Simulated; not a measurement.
# From PBE to G0W0: Te2Mo (P6_3/mmc), part 2 of 3

How far does one-shot GW move the PBE gap of Te2Mo (P6_3/mmc)?

PBE, then G0W0 on it, plane waves, PAW. Known limits of the many-body steps: finite bands, screening cutoff and k mesh; no spin-orbit coupling in G0W0.

So far. Step 2 (Bands along the symmetry lines): Over mesh and path the gap is 0.709 eV, from k = Γ to k = (0.200, 0.200, 0.000). The least direct gap found is 1.041 eV, at k = (0.333, 0.333, 0.000). On the 12×12×2 mesh alone the same run gives 0.760 eV, so that mesh misses an edge of PBE: 0.760 − 0.709 = +0.051 eV.

## (3) G0W0 on the 6×6×2 mesh

G0W0 replaces the xc potential by a self-energy built once from the orbitals of the start. Levels are corrected in the window of bands that the input names, at points of the mesh.

This step: G0W0 on PBE, plane waves, PAW.

File input.yaml:

```yaml
crystal:
  lattice:
    - [3.5182, 0.0, 0.0]
    - [-1.7591, 3.0468505756, 0.0]
    - [0.0, 0.0, 13.9736]
  atoms:
    - { symbol: Te, position: [0.3333333333, 0.6666666667, 0.621] }
    - { symbol: Te, position: [0.6666666667, 0.3333333333, 0.121] }
    - { symbol: Te, position: [0.3333333333, 0.6666666667, 0.879] }
    - { symbol: Te, position: [0.6666666667, 0.3333333333, 0.379] }
    - { symbol: Mo, position: [0.3333333333, 0.6666666667, 0.25] }
    - { symbol: Mo, position: [0.6666666667, 0.3333333333, 0.75] }
kpoints:
  mp_grid: { grid: [6, 6, 2] }
hamiltonian:
  xc: pbe
scf:
  occupations: { method: fixed }
gw:
  n_empty_bands: 1035
  ecut_chi: 210.0
  qp_bands: [v2, c2]
  qp_kpoints: band_edges
  screening: { model: contour_deformation }
```

On the command line:

```
> dft run input.yaml --threads 3 --pin off --max-ram 92160MiB --backend cuda --events-out ev --progress --plain --runs-dir out --devices 1 --max-vram 13GiB  # rebuilt from the run's record
```

Numbers of over 12 decimals in the logs are rounded to 6 here.

The program printed:

```text
GPUs: using 1 of 1 available (devices: 1).
[...]
GPU FFT provider: cuFFT
GPU libraries: cuBLAS 13.8.2, cuFFT 12.4.0, cuSOLVER 12.3.4
Crystal: 6 atoms, lattice volume = 149.789 Å³
Basis set: ecut = 420 eV, 2909 PW (Γ)
Bands: 56, of which v1, the nominal top of the filled ones, is band 46 counted from 1 (45 counted from 0)
Symmetry: 24 space group operations
[...]
k-points: 14 of 72
[...]
GPU buffer pool allocated for 55296 grid points (all kernels)
[...]
SCF iter   1: F=—  HF=-37833.381216 eV  |F-HF|=—  |Δ(HF+E_count)|=         —  Δρ=4.19e-3  dr2=8.71e-3  ethr=1.77e-3  ⟨swp⟩=5.0  Hψ=2460  notcnv=0  defer=95
[...]
SCF iter   7: F=-37833.393800 eV  HF=-37833.393800 eV  |F-HF|=1.89e-8  |Δ(HF+E_count)|=   3.60e-7  Δρ=4.25e-6  dr2=3.42e-8  ethr=1.09e-10  ⟨swp⟩=10.9  Hψ=2886  notcnv=0
SCF 1 converged in 7 iterations: F = -37833.393800 eV  dr2 = 3.42e-8
[...]
NSCF: frozen V_eff on 14 k-points
the band table was solved once the SCF had ended and its energy, with any forces and stress, was formed, with the checks that follow a solve (3063 applications of the Hamiltonian). They found nothing against the state; the energy, forces and stress were not computed again (output.eigenvalues in the input reference)
[...]
G₀W₀ screening: q 1/14
[... further progress lines ...]
SCF converged after 7 iterations
Free energy (F): -37833.393800 eV
[...]
Internal energy: -37833.393800 eV  (E = F + TS)
E sigma→0 (E₀):  -37833.393800 eV
Fermi energy:    12.476785 eV
[...]
--- Band table (eV; the first three rows and the last of 14) ---
  k-point 0: bands = [... 42 lower, 11.4630, 11.4630, 12.1533, 12.4768, 15.3790, 15.3790, 15.5118, 15.5118, ... 6 higher]
  k-point 1: bands = [... 42 lower, 11.4454, 11.4454, 12.3955, 12.3955, 15.4167, 15.4167, 15.4167, 15.4167, ... 6 higher]
  k-point 2: bands = [... 42 lower, 11.2493, 11.4875, 12.0321, 12.1938, 14.2805, 14.5480, 14.5744, 14.8163, ... 6 higher]
  k-point 13: bands = [... 42 lower, 10.4828, 10.4828, 12.2673, 12.2673, 13.4563, 13.4563, 14.1035, 14.1035, ... 6 higher]
--- G₀W₀: contour deformation, 8 samples at zero and on the imaginary axis and 1 off it, 72 q-points, 1035 empty bands' worth ---
  eigenvalues of the whole cell's RPA ε∞ on this k-mesh (on a slab, of 1 + 4πα/V) = 10.6475, 19.5115, 19.5115; static W/v taken at q = 0 is 0.054358
  bands read: the sum over 1081 bands ends inside a degenerate multiplet in 8 slots, whose members it reads at an even weight; the widest, k=1: bands 1079 to 1082 (counted from 1) at 3/4 each
  gw.qp_kpoints: band_edges: 13 of 14 stored k-points solved, in 1 pass; an edge of the gap read off the rows below is read off those points alone
    valence top: of the k-points left out ik 5 came nearest to being solved in a further pass, in band 46 (counted from 1, as in the quasiparticle table): it holds the edge there only if its correction is more favourable than any solved in that band by at least 0.763 eV; those differ by 0.472 eV
    conduction bottom: of the k-points left out ik 5 came nearest to being solved in a further pass, in band 47 (counted from 1, as in the quasiparticle table): it holds the edge there only if its correction is more favourable than any solved in that band by at least 0.461 eV; those differ by 0.289 eV
    ik  band        ε_KS         Σx   Σc(E_QP)       V_xc       Z   E_QP_lin       E_QP  E_QP is
     0    45     12.1533   -16.2237     0.9418   -14.7039  0.7655    11.5681    11.5755  root
     0    46     12.4768   -18.8277     0.1577   -18.5220  0.7209    12.3286    12.3289  root
     0    47     15.3790   -12.6210    -4.2425   -16.8236  0.7288    15.3391    15.3391  root
     0    48     15.3790   -12.6210    -4.2425   -16.8236  0.7288    15.3391    15.3391  root
     1    45     12.3955   -18.2145     0.3615   -17.6124  0.7305    12.1540    12.1550  root
     1    46     12.3955   -18.2145     0.3615   -17.6124  0.7305    12.1540    12.1550  root
     1    47     15.4167   -12.5953    -4.2690   -16.8153  0.7259    15.3678    15.3677  root
     1    48     15.4167   -12.5953    -4.2690   -16.8153  0.7259    15.3678    15.3677  root
     2    45     12.0321   -18.6367     0.4787   -17.9967  0.7189    11.8704    11.8709  root
     2    46     12.1938   -16.2987     0.8670   -14.8737  0.7660    11.6295    11.6358  root
     2    47     14.2805   -13.0711    -4.1724   -17.2426  0.7243    14.2795    14.2795  root
     2    48     14.5480   -13.5327    -4.2355   -17.8596  0.7387    14.6395    14.6393  root
     3    45     12.0781   -17.8981     0.5968   -17.0180  0.7334    11.7933    11.7948  root
     3    46     12.0781   -17.8981     0.5968   -17.0180  0.7334    11.7933    11.7948  root
     3    47     14.4364   -13.2857    -4.2094   -17.5145  0.7245    14.4558    14.4558  root
     3    48     14.4364   -13.2857    -4.2094   -17.5145  0.7245    14.4558    14.4558  root
     4    45     11.5764   -17.8902     1.0136   -16.5541  0.7289    11.2507    11.2539  root
     4    46     11.7222   -18.2412     0.8696   -17.0914  0.7283    11.4399    11.4420  root
     4    47     13.5958   -14.0358    -4.1623   -18.3238  0.7156    13.7219    13.7215  root
     4    48     13.9727   -14.3824    -4.0717   -18.5414  0.7141    14.0602    14.0600  root
     6    45     11.8745   -16.5397     0.9078   -15.1507  0.7534    11.3878    11.3934  root
     6    46     12.1636   -17.0046     0.7441   -15.8132  0.7548    11.7123    11.7163  root
     6    47     13.7445   -16.0700    -4.3305   -20.6409  0.6954    13.9864    13.9848  root
     6    48     13.8032   -15.8020    -4.3678   -20.3909  0.6967    14.0257    14.0243  root
     7    45     12.0178   -16.7620     0.8239   -15.4738  0.7543    11.5489    11.5535  root
     7    46     12.0178   -16.7620     0.8239   -15.4738  0.7543    11.5489    11.5535  root
     7    47     13.7688   -15.9518    -4.3478   -20.5323  0.6960    14.0030    14.0015  root
     7    48     13.7688   -15.9518    -4.3478   -20.5323  0.6960    14.0030    14.0015  root
     8    45     11.6514   -18.9615     0.8250   -18.0162  0.7041    11.5308    11.5312  root
     8    46     11.8009   -19.0979     0.7481   -18.2049  0.7112    11.6555    11.6560  root
     8    47     13.3028   -13.1002    -3.6922   -16.8362  0.7346    13.3466    13.3465  root
     8    48     14.0464   -13.5678    -4.1498   -17.7758  0.7186    14.1048    14.1047  root
     9    45     11.7547   -18.9425     0.7893   -17.9955  0.7116    11.5965    11.5971  root
     9    46     11.7547   -18.9425     0.7893   -17.9955  0.7116    11.5965    11.5971  root
     9    47     13.5962   -13.5441    -3.8501   -17.4682  0.7319    13.6702    13.6701  root
     9    48     13.5962   -13.5441    -3.8501   -17.4682  0.7319    13.6702    13.6701  root
    10    45     11.9025   -17.6191     0.5245   -16.9074  0.7183    11.7146    11.7154  root
    10    46     12.0883   -18.1807     0.4254   -17.5799  0.7198    11.9122    11.9128  root
    10    47     13.5191   -14.2246    -3.9979   -18.3499  0.7156    13.6469    13.6465  root
    10    48     13.9718   -15.7208    -4.5774   -20.4942  0.6887    14.1692    14.1678  root
    11    45     11.9951   -17.9299     0.4738   -17.2784  0.7187    11.8167    11.8174  root
    11    46     11.9951   -17.9299     0.4738   -17.2784  0.7187    11.8167    11.8174  root
    11    47     13.7622   -14.5700    -4.1457   -18.8471  0.7106    13.8941    13.8937  root
    11    48     13.7622   -14.5700    -4.1457   -18.8471  0.7106    13.8941    13.8937  root
    12    45     12.1713   -17.8470     0.2069   -17.5288  0.7131    12.0599    12.0601  root
    12    46     12.4105   -18.5644     0.0229   -18.4557  0.7128    12.3246    12.3247  root
    12    47     13.4493   -15.3409    -4.1221   -19.6439  0.7036    13.6309    13.6302  root
    12    48     13.4493   -15.3409    -4.1221   -19.6439  0.7036    13.6309    13.6302  root
    13    45     12.2673   -18.0639     0.1128   -17.8507  0.7137    12.1669    12.1671  root
    13    46     12.2673   -18.0639     0.1128   -17.8507  0.7137    12.1669    12.1671  root
    13    47     13.4563   -15.3359    -4.1258   -19.6408  0.7037    13.6361    13.6354  root
    13    48     13.4563   -15.3359    -4.1258   -19.6408  0.7037    13.6361    13.6354  root
```

The job ended after 100 s (1 × NVIDIA H100 80GB HBM3 (shared by 6 runs) with 3 threads of AMD EPYC 7R13 (Zen 3), shared host; peak memory 4.5 GiB; 3.1 min of CPU time).

This step gave:

- bands summed: 1081
- RPA ε∞ on this mesh (eigenvalues): 10.65, 19.51, 19.51
- plane waves in the screening matrix: 999
- q-points in the mesh: 72
- G0W0 gap over the corrected points: 1.018 eV
- k of the valence top: 0, 0, 0
- k of the conduction bottom: 0.1667, 0.1667, 0
- starting gap on the mesh: 0.8260 eV
- Z at the valence top: 0.7209
- Z at the conduction bottom: 0.7346
- least direct G0W0 gap over the corrected points: 1.305 eV

Over 13 of 14 irreducible mesh points the G0W0 gap is 1.018 eV, from k = Γ to k = (0.167, 0.167, 0.000). The PBE gap of this run on the mesh is 0.826 eV. The two states that bound the G0W0 gap lie that far apart at the start, so the correction of the gap is 1.018 − 0.826 = +0.192 eV. The start of this run differs from the step before in mesh (12×12×2 and 6×6×2).

Labels follow the order of the start: v1 is the top filled band, c1 the lowest empty one; levels that stay degenerate share a row, the window can cut a multiplet, doubted levels are not marked in this list, bands outside the window were not corrected, and the list may be a part of the corrected levels. The levels before and after the correction (eV, zero at the valence-band top of each column):

```
           conduction bottom  valence top
Kohn-Sham               0.83         0.00
     G0W0               1.02         0.00
```

```
                        level  occupation  energy (eV)
Kohn-Sham                Γ v2           2       -0.323
Kohn-Sham                Γ v1           2        0.000
Kohn-Sham             Γ c1-c2           0        2.902
Kohn-Sham  (0.167 0.167 0) v2           2       -0.825
Kohn-Sham  (0.167 0.167 0) v1           2       -0.676
Kohn-Sham  (0.167 0.167 0) c1           0        0.826
Kohn-Sham  (0.167 0.167 0) c2           0        1.570
     G0W0                Γ v2           2       -0.753
     G0W0                Γ v1           2        0.000
     G0W0             Γ c1-c2           0        3.010
     G0W0  (0.167 0.167 0) v2           2       -0.798
     G0W0  (0.167 0.167 0) v1           2       -0.673
     G0W0  (0.167 0.167 0) c1           0        1.018
     G0W0  (0.167 0.167 0) c2           0        1.776
```

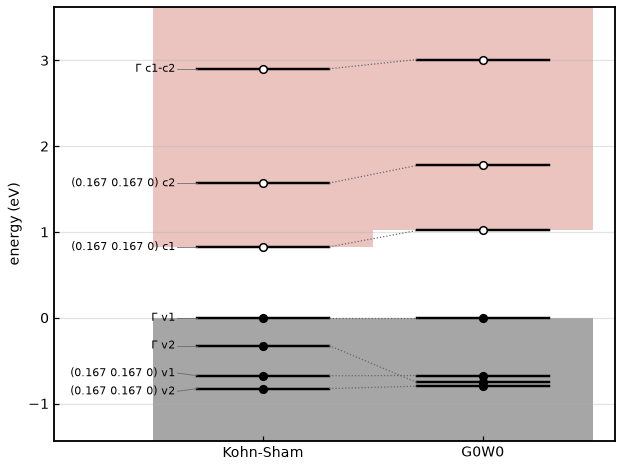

Levels before and after the correction. Shaded: valence and conduction bands. Filled marks are occupied levels, open marks empty ones.

The parts of the quasiparticle energy for the two states that bound the G0W0 gap, in eV on the run's own scale (QP = start + Σx + Σc − Vxc, with Σc at the quasiparticle energy):

```
             edge                      k  band   start       Σx      Σc      Vxc      Z      QP
      valence top                      Γ    46  12.477  −18.828   0.158  −18.522  0.721  12.329
conduction bottom  (0.167, 0.167, 0.000)    47  13.303  −13.100  −3.692  −16.836  0.735  13.347
```

## (4) Spin-orbit coupling in PBE

This run has two-component orbitals with spin-orbit coupling.

This step: DFT, PBE with spin-orbit coupling, plane waves, PAW.

input.yaml, the sections that differ from step 3:

```yaml
kpoints:
  mp_grid: { grid: [12, 12, 2] }
  band_path:
    path:
      - [0.0, 0.0, 0.0]
      - [0.5, 0.0, 0.0]
      - [0.33333333, 0.33333333, 0.0]
      - [0.0, 0.0, 0.5]
      - [0.5, 0.0, 0.5]
      - [0.33333333, 0.33333333, 0.5]
      - [0.199999998, 0.199999998, 0.0]
    npoints: 1
scf:
  occupations: { method: fermi_dirac, width: 0.02 }
  n_extra_bands: 12
magnetization:
  noncollinear: true
  spin_orbit: true
output:
  eigenvalues: true
  write_density: true
  write_potential: true
  elf: true
  volumetric_format: npy
# crystal, hamiltonian: as in step 3
# gw: removed
```

The program printed:

```text
[...]
GPUs: using 1 of 1 available (devices: 1).
[...]
non-collinear run that drives no moment, with spin-orbit: no starting moment large enough to seed its density (crystal.atoms[].spin), no starting occupations that ask for one, no magnetisation constraint and no magnetic field, so the semilocal B_xc is pinned to zero
[...]
GPU FFT provider: cuFFT
GPU libraries: cuBLAS 13.8.2, cuFFT 12.4.0, cuSOLVER 12.3.4
Crystal: 6 atoms, lattice volume = 149.789 Å³
Basis set: ecut = 420 eV, 2909 PW (Γ)
Bands: 104, of which v1, the nominal top of the filled ones, is band 92 counted from 1 (91 counted from 0)
Symmetry: 24 space group operations + 24 with time reversal
[...]
k-points: 38 of 288
Projection manifold: j_resolved (fully-relativistic pseudo-atomic orbitals)
[...]
GPU buffer pool allocated for 55296 grid points (all kernels)
[...]
SCF iter   1: F=—  HF=-37848.035161 eV  |F-HF|=—  |Δ(HF+E_count)|=         —  Δρ=5.45e-2  dr2=6.40e0  dr2_m=0.00e0 (ungated)  ethr=3.10e-3  |M|=0.00e0 ∫|m|=0.00e0 μB  |m|>n=0.0e0 m-floor=0.0e0 τ_xc=0.0e0  β_m=0.30  ⟨swp⟩=6.8  Hψ=9150  notcnv=0
[...]
spin=Noncollinear: Resta preconditioning applied to the charge; magnetization (m_x, m_y, m_z) channels mix plain (no charge-response kernel on spin).
SCF iter   2: F=—  HF=-37846.995259 eV  |F-HF|=—  |Δ(HF+E_count)|=    1.04e0  Δρ=2.71e-2  dr2=1.54e0  dr2_m=0.00e0 (ungated)  ethr=3.10e-3  |M|=0.00e0 ∫|m|=0.00e0 μB  |m|>n=0.0e0 m-floor=0.0e0 τ_xc=0.0e0  β_m=0.39  ⟨swp⟩=2.4  Hψ=2795  notcnv=0  defer=188
[...]
SCF iter   9: F=-37846.579020 eV  HF=-37846.579020 eV  |F-HF|=4.34e-8  |Δ(HF+E_count)|=   9.41e-7  Δρ=5.81e-6  dr2=5.58e-8  dr2_m=0.00e0 (ungated)  ethr=1.09e-10  |M|=0.00e0 ∫|m|=0.00e0 μB  |m|>n=0.0e0 m-floor=0.0e0 τ_xc=0.0e0  ⟨swp⟩=8.6  Hψ=8610  notcnv=0
SCF 1 converged in 9 iterations: F = -37846.579020 eV  dr2 = 5.58e-8
[...]
SCF converged after 9 iterations
Magnetization: |M| = 0.0000 μB,  M = (+0.0000, +0.0000, +0.0000) μB
Absolute magnetization: 0.0000 μB (∫|m|)
  site 0: m = (+0.0000, +0.0000, +0.0000) μB, |m| = 0.0000 μB  (R = 1.12 Å)
  site 1: m = (+0.0000, +0.0000, +0.0000) μB, |m| = 0.0000 μB  (R = 1.12 Å)
  site 2: m = (+0.0000, +0.0000, +0.0000) μB, |m| = 0.0000 μB  (R = 1.12 Å)
  site 3: m = (+0.0000, +0.0000, +0.0000) μB, |m| = 0.0000 μB  (R = 1.12 Å)
  site 4: m = (+0.0000, +0.0000, +0.0000) μB, |m| = 0.0000 μB  (R = 1.12 Å)
  site 5: m = (+0.0000, +0.0000, +0.0000) μB, |m| = 0.0000 μB  (R = 1.12 Å)
Free energy (F): -37846.579020 eV
[...]
Internal energy: -37846.579020 eV  (E = F + TS)
E sigma→0 (E₀):  -37846.579020 eV
Fermi energy:    12.851484 eV
[...]
--- Band table (eV; the first three rows and the last of 38) ---
  k-point 0: bands = [... 88 lower, 12.1207, 12.1207, 12.5020, 12.5020, 15.0421, 15.0421, 15.1719, 15.1719, ... 8 higher]
  k-point 1: bands = [... 88 lower, 12.4060, 12.4060, 12.4060, 12.4060, 15.0817, 15.0817, 15.0817, 15.0817, ... 8 higher]
  k-point 2: bands = [... 88 lower, 12.3118, 12.3118, 12.4044, 12.4044, 14.8744, 14.8744, 14.9608, 14.9608, ... 8 higher]
  k-point 37: bands = [... 88 lower, 12.1688, 12.1688, 12.3770, 12.3770, 13.4383, 13.4383, 13.4761, 13.4761, ... 8 higher]
```

Wall time 14 s (1 × NVIDIA H100 80GB HBM3 (shared by 6 runs) with 3 threads); peak memory 1.4 GiB.

Numbers from this step:

```
gap                  : 0.6943 eV
valence top at       : Γ
conduction bottom at : k = (0.200, 0.200, 0.000)
least direct gap     : 0.9747 eV
```

Over mesh and listed points the gap is 0.694 eV, from k = Γ to k = (0.200, 0.200, 0.000). The least direct gap found is 0.975 eV, at k = (0.333, 0.333, 0.000). On the 12×12×2 mesh alone the same run gives 0.743 eV, so that mesh misses an edge of PBE+SOC: 0.743 − 0.694 = +0.049 eV. PBE+SOC against PBE: 0.694 − 0.709 = −0.015 eV, with the same mesh, set of files (read in its fully relativistic form for the spin-orbit run) and cutoff, and both edges at the same k points. The spin-orbit run sees mesh and listed points alone, so its gap is an upper bound: the coupling can move an edge off these points, and the change over the zone, its sign included where it is small, is not known.

(Part 2 of 3 ends here.)

[Paths, hosts, dates, memory and timing lines, banners, echoed tables and standing remarks are left out of the program output.]

[Logs are printed without paths, hosts, clocks, repeated set-up lines and the standing remarks that a program may print on its own settings, such as how far it seeks lower states.]

[Runs of the session that timed out or met a known fault of the program may be left out.]

[Cells called generated may have been cut or substituted from an entry of the Crystallography Open Database or the Materials Project.]

[Hosts, paths, dates, database ids (printed as entryN), source tags and the programs' standing remarks are cut or masked in the printed files.]

[Where an RPA ε∞ is given, it is that of the G0W0 mesh and is not shown converged in it. Names of k-points follow the symmetry that the program found, which can be lower than the space group named. Band edges on a path are those of the sampled points; other points can move an edge, and change direct to indirect where valleys lie close.]

[Hybrid gaps are those of their k-mesh and are not shown converged in it.]
